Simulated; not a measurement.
# CH4ClO2Sb: single points with varied inputs, part 2 of 2

Gaussian basis; the settings change from run to run. The steps go on from the part before.

## 7. PBEsol/def2-SVP

Set apart from the defaults: finite nuclei, D3(BJ) with three-body dispersion.

Input file in.yaml:

```yaml
crystal:
  periodic: [false, false, false]
  atoms:
    - {symbol: O, position_ang: [-0.656843, 1.445468, 0.310478]}
    - {symbol: C, position_ang: [0.217845, 0.473993, 0.755088]}
    - {symbol: Cl, position_ang: [0.329949, 0.504935, 2.561884]}
    - {symbol: O, position_ang: [-0.139543, -0.787248, 0.401469]}
    - {symbol: Sb, position_ang: [-0.544955, -1.062265, -1.542676]}
    - {symbol: H, position_ang: [-1.506957, 1.302151, 0.745054]}
    - {symbol: H, position_ang: [1.209119, 0.764148, 0.394331]}
    - {symbol: H, position_ang: [0.818050, -0.171100, -2.088146]}
    - {symbol: H, position_ang: [0.361933, -2.516183, -1.554685]}
basis:
  gaussian: {orbitals: def2-SVP, nuclear_model: gaussian}
hamiltonian: {xc: {name: PBEsol}, dispersion: d3bjatm}
output: {forces: true}
```

Command:

```
$ dft run in.yaml --threads 4 --pin off --events-out ev --progress --plain --max-ram 10444MiB
```

Log:

```text
Functional definition: PBEsol
  name "PBEsol"
  cite "Perdew et al., Phys. Rev. Lett. 100, 136406 (2008) doi:10.1103/PhysRevLett.100.136406"
  cite "Perdew, Burke & Ernzerhof, Phys. Rev. Lett. 77, 3865 (1996) doi:10.1103/PhysRevLett.77.3865"
  parent pbesol
  exchange = pbesol_x
  correlation = pbesol_c
1187 factors; their error is unknown
mean field evaluation 1: about -24187.1161 eV, gradient 5.9e1 eV
mean field evaluation 2: about -24126.9560 eV, gradient 1.6e2 eV
mean field evaluation 4: about -24192.9767 eV, gradient 2.0e1 eV
mean field evaluation 8: about -24193.6932 eV, gradient 1.4e-1 eV
mean field evaluation 16: about -24193.6480 eV, gradient 3.6e-4 eV
mean field -24193.64798944 eV, -889.1001645683 hartree, gradient 4.5e-5 eV, S^2 0.000000; 0 other end points of the search recorded, 0 dependent functions left out
the calculation of the forces begins
reference -24193.64802386 eV, -889.1001658333 hartree; 33, 33 occupied and 73, 73 virtual orbitals, 1187 factors
Total energy: -24193.74331952 eV, -889.1036678840 hartree
Atom 0 at    -0.656843     1.445468     0.310478 Å, force     0.648400     0.309732    -0.490253 eV/Å
Atom 1 at     0.217845     0.473993     0.755088 Å, force    -0.628399    -0.017629     0.039436 eV/Å
Atom 2 at     0.329949     0.504935     2.561884 Å, force     0.010028    -0.036540     0.287639 eV/Å
Atom 3 at    -0.139543    -0.787248     0.401469 Å, force     0.109585    -0.246430     0.821917 eV/Å
Atom 4 at    -0.544955    -1.062265    -1.542676 Å, force    -0.650164     0.057764    -0.663195 eV/Å
Atom 5 at    -1.506957     1.302151     0.745054 Å, force    -0.678006    -0.191743     0.384383 eV/Å
Atom 6 at     1.209119     0.764148     0.394331 Å, force     0.714106     0.243555    -0.261371 eV/Å
Atom 7 at     0.818050    -0.171100    -2.088146 Å, force     0.285697     0.139838    -0.105538 eV/Å
Atom 8 at     0.361933    -2.516183    -1.554685 Å, force     0.188753    -0.258546    -0.013018 eV/Å
Dipole moment:    -0.234879    -0.082124    -0.519145 e Å
```

It took 1.1 s on 4 threads of Arm Neoverse V1, shared host.

Largest force 0.931 eV/Å, dipole 2.77 D.

## 8. PBE0/def2-TZVPD

Options: high accuracy.

Changes to in.yaml since step 7:

```diff
@@ -13,4 +13,4 @@
 basis:
-  gaussian: {orbitals: def2-SVP, nuclear_model: gaussian}
-hamiltonian: {xc: {name: PBEsol}, dispersion: d3bjatm}
-output: {forces: true}
+  gaussian: {orbitals: def2-TZVPD}
+hamiltonian: {xc: {name: PBE0}}
+accuracy: high
```

Same command.

Log:

```text
Functional definition: PBE0
  name "PBE0"
  cite "Adamo & Barone, J. Chem. Phys. 110, 6158 (1999) doi:10.1063/1.478522"
  cite "Perdew, Burke & Ernzerhof, Phys. Rev. Lett. 77, 3865 (1996) doi:10.1103/PhysRevLett.77.3865"
  parent pbe
  parameter a = 0.25
  parameter kappa = 0.804
  parameter beta = 0.06672455060314922
  exchange = (1 - a)*pbe_x(kappa = kappa, mu = beta*pi^2/3) + a*exact_x
  correlation = pbe_c(beta = beta)
4412 factors; integrals over basis functions are off by at most 3.6e-9 eV
mean field evaluation 1: about -24243.1568 eV, gradient 6.1e1 eV
mean field evaluation 2: about -24226.8823 eV, gradient 1.1e2 eV
mean field evaluation 4: about -24249.1639 eV, gradient 8.4e0 eV
mean field evaluation 8: about -24249.4689 eV, gradient 7.4e-1 eV
mean field evaluation 16: about -24249.4701 eV, gradient 2.0e-4 eV
mean field -24249.47006071 eV, -891.1515878501 hartree, gradient 3.9e-8 eV, S^2 0.000000; 0 other end points of the search recorded, 0 dependent functions left out
reference -24249.47006469 eV, -891.1515879964 hartree; 33, 33 occupied and 222, 222 virtual orbitals, 4412 factors
Total energy: -24249.47006469 eV, -891.1515879964 hartree
```

Run time: 19 s. Hardware: 4 threads of Arm Neoverse V1, shared host; peak memory 2.1 GiB.

## 9. r2SCAN0/def2-SVP

Options: D3(BJ) dispersion, high accuracy.

Changes to in.yaml since step 8:

```diff
@@ -13,4 +13,5 @@
 basis:
-  gaussian: {orbitals: def2-TZVPD}
-hamiltonian: {xc: {name: PBE0}}
+  gaussian: {orbitals: def2-SVP}
+hamiltonian: {xc: {name: r2SCAN0}, dispersion: d3bj}
 accuracy: high
+output: {forces: true}
```

Same command.

Log:

```text
Warning: the engine holds no damping parameters fitted to this dispersion correction and functional, so the run takes those fitted to r2scan0 beside the three-body term, which d3bj leaves out (hamiltonian.dispersion, under Limitations)
Functional definition: r2SCAN0
  name "r2SCAN0"
  cite "Bursch, Neugebauer, Ehlert & Grimme, J. Chem. Phys. 156, 134105 (2022) doi:10.1063/5.0086040"
  cite "Furness, Kaplan, Ning, Perdew & Sun, J. Phys. Chem. Lett. 11, 8208 (2020) doi:10.1021/acs.jpclett.0c02405"
  cite "Furness, Kaplan, Ning, Perdew & Sun, J. Phys. Chem. Lett. 11, 9248 (2020) doi:10.1021/acs.jpclett.0c03077"
  parent r2scan
  parameter a = 0.25
  parameter k0 = 0.174
  parameter k1 = 0.065
  parameter a1 = 4.9479
  exchange = (1 - a)*r2scan_x(k0 = k0, k1 = k1, a1 = a1) + a*exact_x
  correlation = r2scan_c
2528 factors; integrals over basis functions are off by at most 3.8e-9 eV
mean field evaluation 1: about -24241.1059 eV, gradient 4.8e1 eV
mean field evaluation 2: about -24235.9836 eV, gradient 7.0e1 eV
mean field evaluation 4: about -24245.1864 eV, gradient 3.7e0 eV
mean field evaluation 8: about -24245.4441 eV, gradient 4.3e-1 eV
mean field evaluation 16: about -24245.4445 eV, gradient 4.1e-5 eV
mean field -24245.44452904 eV, -891.0036522896 hartree, gradient 6.8e-8 eV, S^2 0.000000; 0 other end points of the search recorded, 0 dependent functions left out
the calculation of the forces begins
reference -24245.44452960 eV, -891.0036523101 hartree; 33, 33 occupied and 73, 73 virtual orbitals, 2528 factors
Total energy: -24245.51905554 eV, -891.0063910882 hartree
Atom 0 at    -0.656843     1.445468     0.310478 Å, force     0.098561    -0.309687     0.130566 eV/Å
Atom 1 at     0.217845     0.473993     0.755088 Å, force    -0.334579    -0.044681    -0.022086 eV/Å
Atom 2 at     0.329949     0.504935     2.561884 Å, force    -0.023878     0.018330     0.003848 eV/Å
Atom 3 at    -0.139543    -0.787248     0.401469 Å, force     0.123828     0.408794     0.404901 eV/Å
Atom 4 at    -0.544955    -1.062265    -1.542676 Å, force    -0.075606    -0.123474    -0.430448 eV/Å
Atom 5 at    -1.506957     1.302151     0.745054 Å, force     0.102568    -0.007787    -0.036424 eV/Å
Atom 6 at     1.209119     0.764148     0.394331 Å, force     0.148910     0.041160    -0.057067 eV/Å
Atom 7 at     0.818050    -0.171100    -2.088146 Å, force    -0.014302    -0.020031     0.023471 eV/Å
Atom 8 at     0.361933    -2.516183    -1.554685 Å, force    -0.025502     0.037375    -0.016762 eV/Å
Dipole moment:    -0.246855    -0.103955    -0.605800 e Å
```

Run time: 9 s. Hardware: 4 threads of Arm Neoverse V1, shared host; peak memory 0.57 GiB.

Largest force 0.589 eV/Å, dipole 3.18 D.

## 10. r2SCAN50/def2-SVPD

Options: coordinates scaled by 1.25, D4 dispersion, the search for lower states set to light.

Input file in.yaml:

```yaml
crystal:
  periodic: [false, false, false]
  atoms:
    - {symbol: O, position_ang: [-0.821054, 1.806834, 0.388098]}
    - {symbol: C, position_ang: [0.272307, 0.592492, 0.943860]}
    - {symbol: Cl, position_ang: [0.412437, 0.631168, 3.202355]}
    - {symbol: O, position_ang: [-0.174429, -0.984061, 0.501837]}
    - {symbol: Sb, position_ang: [-0.681193, -1.327832, -1.928345]}
    - {symbol: H, position_ang: [-1.883697, 1.627689, 0.931318]}
    - {symbol: H, position_ang: [1.511399, 0.955186, 0.492914]}
    - {symbol: H, position_ang: [1.022562, -0.213875, -2.610183]}
    - {symbol: H, position_ang: [0.452417, -3.145229, -1.943356]}
basis:
  gaussian: {orbitals: def2-SVPD}
hamiltonian: {xc: {name: r2SCAN50}, dispersion: d4}
scf: {lower_state_search: light}
output: {forces: true}
```

The command is unchanged.

Log:

```text
Functional definition: r2SCAN50
  name "r2SCAN50"
  cite "Bursch, Neugebauer, Ehlert & Grimme, J. Chem. Phys. 156, 134105 (2022) doi:10.1063/5.0086040"
  cite "Furness, Kaplan, Ning, Perdew & Sun, J. Phys. Chem. Lett. 11, 8208 (2020) doi:10.1021/acs.jpclett.0c02405"
  cite "Furness, Kaplan, Ning, Perdew & Sun, J. Phys. Chem. Lett. 11, 9248 (2020) doi:10.1021/acs.jpclett.0c03077"
  parent r2scan
  parameter a = 0.5
  parameter k0 = 0.174
  parameter k1 = 0.065
  parameter a1 = 4.9479
  exchange = (1 - a)*r2scan_x(k0 = k0, k1 = k1, a1 = a1) + a*exact_x
  correlation = r2scan_c
1623 factors; integrals over basis functions are off by at most 1.1e-3 eV
mean field evaluation 1: about -24225.9676 eV, gradient 6.2e1 eV
mean field evaluation 2: about -24193.8171 eV, gradient 1.3e2 eV
mean field evaluation 4: about -24234.2612 eV, gradient 1.1e1 eV
mean field evaluation 8: about -24234.6554 eV, gradient 1.0e0 eV
mean field evaluation 16: about -24234.6590 eV, gradient 1.4e-3 eV
mean field -24234.65895065 eV, -890.6072895944 hartree, gradient 3.4e-5 eV, S^2 0.000000; 0 other end points of the search recorded, 0 dependent functions left out
the calculation of the forces begins
reference -24234.65896070 eV, -890.6072899640 hartree; 33, 33 occupied and 124, 124 virtual orbitals, 1623 factors
Total energy: -24234.73355395 eV, -890.6100312152 hartree
Atom 0 at    -0.821054     1.806834     0.388098 Å, force    -1.577643    -5.076246     4.623307 eV/Å
Atom 1 at     0.272307     0.592492     0.943860 Å, force    -1.070693    -0.912415    -2.454935 eV/Å
Atom 2 at     0.412437     0.631168     3.202355 Å, force    -0.376475    -0.073997    -3.853637 eV/Å
Atom 3 at    -0.174429    -0.984061     0.501837 Å, force     1.123512     5.975920    -0.676568 eV/Å
Atom 4 at    -0.681193    -1.327832    -1.928345 Å, force     4.562335    -0.185648     2.202976 eV/Å
Atom 5 at    -1.883697     1.627689     0.931318 Å, force     5.852490     0.562146    -2.619177 eV/Å
Atom 6 at     1.511399     0.955186     0.492914 Å, force    -4.639206    -1.274083     1.795010 eV/Å
Atom 7 at     1.022562    -0.213875    -2.610183 Å, force    -2.337684    -1.564746     0.937414 eV/Å
Atom 8 at     0.452417    -3.145229    -1.943356 Å, force    -1.536636     2.549069     0.045610 eV/Å
Dipole moment:    -0.442076    -0.284805    -1.305323 e Å
```

Run time: 6 s. Hardware: 4 threads of Arm Neoverse V1, shared host; peak memory 0.48 GiB.

Largest force 7.045 eV/Å, dipole 6.76 D.

## 11. The runs in one table

```
                level  charge  multiplicity  geometry  functions  energy (eV)   time
   HSE06/x2c-TZVPPall       0             3   relaxed        251  -194094.856   44 s
     wB97X/def2-TZVPP       1             2   relaxed        241   -24248.709   29 s
   wB97X-V/def2-TZVPD       0             1    shaken        255   -24254.651   10 s
B2GP-PLYP/def2-mTZVPP       0             1    shaken        150   -24237.238  3.2 s
    r2SCAN50/def2-SVP       0             1   relaxed        106   -24243.805    8 s
      PBEsol/def2-SVP       0             1   relaxed        106   -24193.743  1.1 s
      PBE0/def2-TZVPD       0             1   relaxed        255   -24249.470   19 s
     r2SCAN0/def2-SVP       0             1   relaxed        106   -24245.519    9 s
   r2SCAN50/def2-SVPD       0             1    scaled        157   -24234.734    6 s
```

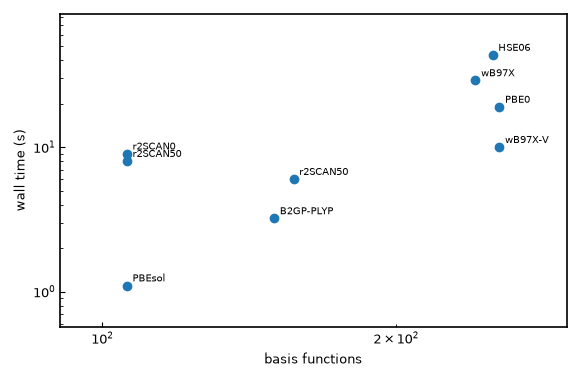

Wall time against the number of basis functions (shared host).

## 12. What came out

The summary covers parts 1 to 2.

| quantity | value |
| --- | --- |
| runs | 9 |
| quickest | PBEsol/def2-SVP, 1.1 s |
| slowest | HSE06/x2c-TZVPPall, 44 s |
| spread of total energies, same state and geometry | 55.7 eV |
| dipole, same state and geometry | 2.77 to 3.18 D |

What this shows: Run time spans a factor of 40, from PBEsol/def2-SVP to HSE06/x2c-TZVPPall. The jobs differ in tasks and options as well as level. The totals spread over 56 eV; they can't be compared across methods or bases. At the PBE0-D4/def2-TZVP geometry and in the same state, the sound runs without point charges leave forces up to 0.93 eV/Å (PBEsol/def2-SVP), against 7.0 eV/Å where the atoms were moved.
